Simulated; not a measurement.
# C₂H₈N₂Zn: one molecule under many settings

How do the results and run time of C₂H₈N₂Zn respond when the settings are drawn wide?

Method: the settings change from run to run; program: unnamed code, Gaussian basis.

**1. The molecule**

The structure was relaxed beforehand with PBE0-D4 in a triple-zeta def2 set.

SMILES `C[N](C)[Zn][NH2]`, 13 atoms, charge 0, spin multiplicity 1.

Atoms are counted from 1 here; the program's logs count them from 0.

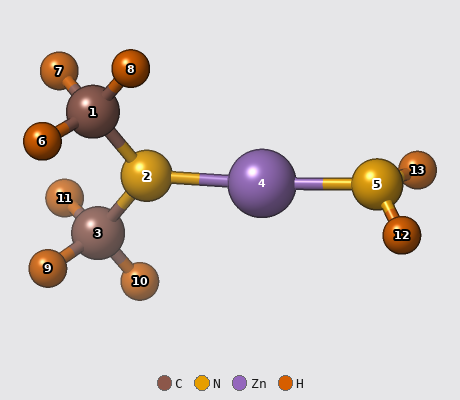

The structure; carbon brown, nitrogen amber, zinc purple, hydrogen orange; atoms are numbered from 1 in the order of the file.

**2. PBE/6-31G***

Set apart from the defaults: a grid of angular degree 47.

in.yaml

```yaml
crystal:
  periodic: [false, false, false]
  atoms:
    - {symbol: C, position_ang: [-1.323419, -1.131349, 0.007956]}
    - {symbol: N, position_ang: [-0.063571, -0.441909, 0.057285]}
    - {symbol: C, position_ang: [1.034575, -1.329123, 0.322696]}
    - {symbol: Zn, position_ang: [0.117608, 1.336638, -0.184424]}
    - {symbol: N, position_ang: [0.170183, 3.126596, -0.444075]}
    - {symbol: H, position_ang: [-1.550003, -1.643023, 0.958021]}
    - {symbol: H, position_ang: [-1.339668, -1.903169, -0.779316]}
    - {symbol: H, position_ang: [-2.148459, -0.443835, -0.194920]}
    - {symbol: H, position_ang: [0.919361, -1.850119, 1.287659]}
    - {symbol: H, position_ang: [1.985045, -0.790480, 0.356470]}
    - {symbol: H, position_ang: [1.128767, -2.110534, -0.449611]}
    - {symbol: H, position_ang: [0.437436, 3.709746, 0.335366]}
    - {symbol: H, position_ang: [0.632145, 3.470573, -1.273096]}
basis:
  gaussian: {orbitals: "6-31G*", final_grid: {core_spheres: 20, valence_spheres: 16, degree: 47}}
hamiltonian: {xc: {name: PBE}}
output: {forces: true}
```

Started as:

```bash
dft run in.yaml --threads 4 --pin off --events-out ev --progress --plain --max-ram 11315MiB
```

The log of the run (excerpt; [...] marks lines left out):

```text
Functional definition: PBE
  name "PBE"
  cite "Perdew, Burke & Ernzerhof, Phys. Rev. Lett. 77, 3865 (1996) doi:10.1103/PhysRevLett.77.3865"
  parent pbe
[...]
1436 factors; their error is unknown
[...]
mean field -53581.32208423 eV, -1969.0772678708 hartree, gradient 3.3e-5 eV, S^2 0.000000; 0 other end points of the search recorded, 0 dependent functions left out
[...]
reference -53581.32213021 eV, -1969.0772695606 hartree; 32, 32 occupied and 80, 80 virtual orbitals, 1436 factors
Total energy: -53581.32213021 eV, -1969.0772695606 hartree
Atom 0 at    -1.323419    -1.131349     0.007956 Å, force    -0.054567    -0.010201    -0.003899 eV/Å
Atom 1 at    -0.063571    -0.441909     0.057285 Å, force     0.054500     0.952916    -0.137209 eV/Å
Atom 2 at     1.034575    -1.329123     0.322696 Å, force     0.042431    -0.016931     0.007493 eV/Å
Atom 3 at     0.117608     1.336638    -0.184424 Å, force     0.066868    -0.035185     0.013466 eV/Å
Atom 4 at     0.170183     3.126596    -0.444075 Å, force    -0.451083    -0.939806     0.085111 eV/Å
Atom 5 at    -1.550003    -1.643023     0.958021 Å, force    -0.093978    -0.190166     0.323806 eV/Å
Atom 6 at    -1.339668    -1.903169    -0.779316 Å, force    -0.021234    -0.278108    -0.267820 eV/Å
Atom 7 at    -2.148459    -0.443835    -0.194920 Å, force    -0.249337     0.266418    -0.069954 eV/Å
Atom 8 at     0.919361    -1.850119     1.287659 Å, force    -0.027524    -0.194299     0.333368 eV/Å
Atom 9 at     1.985045    -0.790480     0.356470 Å, force     0.303285     0.218929     0.003930 eV/Å
Atom 10 at     1.128767    -2.110534    -0.449611 Å, force     0.043328    -0.281760    -0.259337 eV/Å
Atom 11 at     0.437436     3.709746     0.335366 Å, force     0.137902     0.322301     0.445505 eV/Å
Atom 12 at     0.632145     3.470573    -1.273096 Å, force     0.249409     0.185892    -0.474458 eV/Å
Dipole moment:     0.187892     0.061023     0.013888 e Å
```

It took 3.1 s on 4 threads of Arm Neoverse V1, shared host.

Largest force 1.046 eV/Å, dipole 0.95 D.

**3. BHLYP/6-31G**

This run has charge -1, multiplicity 2, restricted open-shell orbitals.

in.yaml: that of step 2 with these lines changed.

```diff
@@ -17,4 +17,6 @@
 basis:
-  gaussian: {orbitals: "6-31G*", final_grid: {core_spheres: 20, valence_spheres: 16, degree: 47}}
-hamiltonian: {xc: {name: PBE}}
+  gaussian: {orbitals: 6-31G}
+total_charge: -1
+magnetization: {spin_polarized: false, initial_magnetization: 1}
+hamiltonian: {xc: {name: BHLYP}}
 output: {forces: true}
```

The command is unchanged.

The log of the run (excerpt; [...] marks lines left out):

```text
Functional definition: BHLYP
  name "BHLYP"
  cite "Becke, J. Chem. Phys. 98, 1372 (1993) doi:10.1063/1.464304"
  cite "Becke, Phys. Rev. A 38, 3098 (1988) doi:10.1103/PhysRevA.38.3098"
  cite "Lee, Yang & Parr, Phys. Rev. B 37, 785 (1988) doi:10.1103/PhysRevB.37.785"
[...]
1065 factors; integrals over basis functions are off by at most 2.7e-4 eV
[...]
mean field -53587.86318806 eV, -1969.3176490031 hartree, gradient 4.4e-6 eV, S^2 0.750000; 4 other end points of the search recorded, 0 dependent functions left out
[...]
reference -53587.86338777 eV, -1969.3176563420 hartree; 33, 32 occupied and 48, 49 virtual orbitals, 1065 factors
Total energy: -53587.86338777 eV, -1969.3176563420 hartree
Atom 0 at    -1.323419    -1.131349     0.007956 Å, force     0.000066    -0.293532     0.044083 eV/Å
[...]
Atom 3 at     0.117608     1.336638    -0.184424 Å, force     1.279659     0.540040     0.078674 eV/Å
Atom 4 at     0.170183     3.126596    -0.444075 Å, force    -0.480195     0.898010    -0.193177 eV/Å
Atom 5 at    -1.550003    -1.643023     0.958021 Å, force    -0.117385    -0.075226    -0.069098 eV/Å
Atom 6 at    -1.339668    -1.903169    -0.779316 Å, force    -0.132160    -0.055886     0.058299 eV/Å
Atom 7 at    -2.148459    -0.443835    -0.194920 Å, force     0.135521     0.044988     0.010066 eV/Å
Atom 8 at     0.919361    -1.850119     1.287659 Å, force     0.045464    -0.057646    -0.030655 eV/Å
Atom 9 at     1.985045    -0.790480     0.356470 Å, force    -0.207216     0.149608    -0.046522 eV/Å
Atom 10 at     1.128767    -2.110534    -0.449611 Å, force     0.034539    -0.043826     0.056112 eV/Å
Atom 11 at     0.437436     3.709746     0.335366 Å, force    -0.048825     0.054653     0.307637 eV/Å
Atom 12 at     0.632145     3.470573    -1.273096 Å, force     0.026716    -0.035628    -0.313966 eV/Å
Dipole moment:    -0.415190    -0.712159     0.054231 e Å
```

It took 4.6 s on 4 threads of Arm Neoverse V1, shared host; peak memory 0.35 GiB.

Largest force 1.391 eV/Å.

**4. r2SCAN0/6-31G**

Set apart from the defaults: atoms shaken by 0.08 Å, high accuracy.

in.yaml

```yaml
crystal:
  periodic: [false, false, false]
  atoms:
    - {symbol: C, position_ang: [-1.375179, -1.117439, 0.007569]}
    - {symbol: N, position_ang: [0.065479, -0.450722, 0.091492]}
    - {symbol: C, position_ang: [1.028351, -1.226195, 0.270001]}
    - {symbol: Zn, position_ang: [0.164171, 1.301298, -0.212946]}
    - {symbol: N, position_ang: [0.142053, 3.058473, -0.423882]}
    - {symbol: H, position_ang: [-1.478796, -1.618805, 0.921059]}
    - {symbol: H, position_ang: [-1.294255, -1.690129, -0.790946]}
    - {symbol: H, position_ang: [-2.180730, -0.432073, -0.362580]}
    - {symbol: H, position_ang: [0.930632, -1.977805, 1.463943]}
    - {symbol: H, position_ang: [1.912640, -0.911316, 0.289790]}
    - {symbol: H, position_ang: [1.204333, -2.023351, -0.418294]}
    - {symbol: H, position_ang: [0.492070, 3.675217, 0.422000]}
    - {symbol: H, position_ang: [0.605394, 3.490186, -1.202236]}
basis:
  gaussian: {orbitals: 6-31G}
hamiltonian: {xc: {name: r2SCAN0}}
accuracy: high
output: {forces: true}
```

Same command.

The log of the run (excerpt; [...] marks lines left out):

```text
Functional definition: r2SCAN0
  name "r2SCAN0"
  cite "Bursch, Neugebauer, Ehlert & Grimme, J. Chem. Phys. 156, 134105 (2022) doi:10.1063/5.0086040"
  cite "Furness, Kaplan, Ning, Perdew & Sun, J. Phys. Chem. Lett. 11, 8208 (2020) doi:10.1021/acs.jpclett.0c02405"
  cite "Furness, Kaplan, Ning, Perdew & Sun, J. Phys. Chem. Lett. 11, 9248 (2020) doi:10.1021/acs.jpclett.0c03077"
  parent r2scan
[...]
2021 factors; integrals over basis functions are off by at most 5.3e-9 eV
[...]
mean field -53585.68573332 eV, -1969.2376290171 hartree, gradient 7.9e-8 eV, S^2 0.000000; 0 other end points of the search recorded, 0 dependent functions left out
[...]
reference -53585.68573423 eV, -1969.2376290508 hartree; 32, 32 occupied and 49, 49 virtual orbitals, 2021 factors
Total energy: -53585.68573423 eV, -1969.2376290508 hartree
[...]
Atom 3 at     0.164171     1.301298    -0.212946 Å, force    -0.227044    -0.256155     0.227728 eV/Å
Atom 4 at     0.142053     3.058473    -0.423882 Å, force     1.736312     2.223627     2.642486 eV/Å
Atom 5 at    -1.478796    -1.618805     0.921059 Å, force    -0.825268    -0.720286     1.271901 eV/Å
Atom 6 at    -1.294255    -1.690129    -0.790946 Å, force     0.432548    -3.892464    -3.503336 eV/Å
Atom 7 at    -2.180730    -0.432073    -0.362580 Å, force     0.757838     0.077013     1.440759 eV/Å
Atom 8 at     0.930632    -1.977805     1.463943 Å, force     0.379158     1.712765    -2.660194 eV/Å
Atom 9 at     1.912640    -0.911316     0.289790 Å, force     7.515180     3.916657     0.964223 eV/Å
Atom 10 at     1.204333    -2.023351    -0.418294 Å, force    -0.730534    -1.566244    -0.987678 eV/Å
Atom 11 at     0.492070     3.675217     0.422000 Å, force    -1.383701    -1.784557    -1.997802 eV/Å
Atom 12 at     0.605394     3.490186    -1.202236 Å, force    -0.208623     0.074612    -0.759570 eV/Å
Dipole moment:     0.126547     0.183570    -0.220475 e Å
```

Run time: 11 s. Hardware: 4 threads of Arm Neoverse V1, shared host; peak memory 0.43 GiB.

Largest force 11.669 eV/Å, dipole 1.51 D.

**5. revPBE0/def2-mTZVP**

This run has charge -1, multiplicity 2, D3(BJ) dispersion.

in.yaml

```yaml
crystal:
  periodic: [false, false, false]
  atoms:
    - {symbol: C, position_ang: [-1.323419, -1.131349, 0.007956]}
    - {symbol: N, position_ang: [-0.063571, -0.441909, 0.057285]}
    - {symbol: C, position_ang: [1.034575, -1.329123, 0.322696]}
    - {symbol: Zn, position_ang: [0.117608, 1.336638, -0.184424]}
    - {symbol: N, position_ang: [0.170183, 3.126596, -0.444075]}
    - {symbol: H, position_ang: [-1.550003, -1.643023, 0.958021]}
    - {symbol: H, position_ang: [-1.339668, -1.903169, -0.779316]}
    - {symbol: H, position_ang: [-2.148459, -0.443835, -0.194920]}
    - {symbol: H, position_ang: [0.919361, -1.850119, 1.287659]}
    - {symbol: H, position_ang: [1.985045, -0.790480, 0.356470]}
    - {symbol: H, position_ang: [1.128767, -2.110534, -0.449611]}
    - {symbol: H, position_ang: [0.437436, 3.709746, 0.335366]}
    - {symbol: H, position_ang: [0.632145, 3.470573, -1.273096]}
basis:
  gaussian: {orbitals: def2-mTZVP}
total_charge: -1
magnetization: {spin_polarized: true, initial_magnetization: 1}
hamiltonian: {xc: {name: revPBE0}, dispersion: d3bj}
output: {forces: true}
```

Launched as before.

The log of the run (excerpt; [...] marks lines left out):

```text
Functional definition: revPBE0
  name "revPBE0"
  cite "Zhang & Yang, Phys. Rev. Lett. 80, 890 (1998) doi:10.1103/PhysRevLett.80.890"
  cite "Adamo & Barone, J. Chem. Phys. 110, 6158 (1999) doi:10.1063/1.478522"
  cite "Perdew, Burke & Ernzerhof, Phys. Rev. Lett. 77, 3865 (1996) doi:10.1103/PhysRevLett.77.3865"
[...]
1313 factors; integrals over basis functions are off by at most 1.1e-3 eV
[...]
mean field -53598.05313315 eV, -1969.6921225780 hartree, gradient 8.0e-5 eV, S^2 0.751331; 0 other end points of the search recorded, 0 dependent functions left out
[...]
reference -53598.05318269 eV, -1969.6921243987 hartree; 33, 32 occupied and 100, 101 virtual orbitals, 1313 factors
Total energy: -53598.58859545 eV, -1969.7118004546 hartree
Atom 0 at    -1.323419    -1.131349     0.007956 Å, force     0.627701    -0.024456     0.080117 eV/Å
[...]
Atom 3 at     0.117608     1.336638    -0.184424 Å, force     0.456530     0.424273    -0.006623 eV/Å
Atom 4 at     0.170183     3.126596    -0.444075 Å, force    -0.722595     1.044221    -0.242642 eV/Å
Atom 5 at    -1.550003    -1.643023     0.958021 Å, force    -0.153023    -0.163915     0.146810 eV/Å
Atom 6 at    -1.339668    -1.903169    -0.779316 Å, force    -0.119250    -0.204128    -0.124689 eV/Å
Atom 7 at    -2.148459    -0.443835    -0.194920 Å, force    -0.092347     0.236319    -0.046157 eV/Å
Atom 8 at     0.919361    -1.850119     1.287659 Å, force     0.067205    -0.177270     0.181256 eV/Å
Atom 9 at     1.985045    -0.790480     0.356470 Å, force     0.133724     0.255327    -0.021515 eV/Å
Atom 10 at     1.128767    -2.110534    -0.449611 Å, force     0.100729    -0.218429    -0.100819 eV/Å
Atom 11 at     0.437436     3.709746     0.335366 Å, force     0.246797     0.344212     0.485155 eV/Å
Atom 12 at     0.632145     3.470573    -1.273096 Å, force     0.365283     0.199462    -0.492283 eV/Å
Dipole moment:     0.009110    -0.642913     0.096740 e Å
```

Run time: 5.5 s. Hardware: 4 threads of Arm Neoverse V1, shared host; peak memory 0.45 GiB.

Largest force 1.836 eV/Å, ⟨S²⟩ 0.751.

(Part 1 of 2 ends here.)
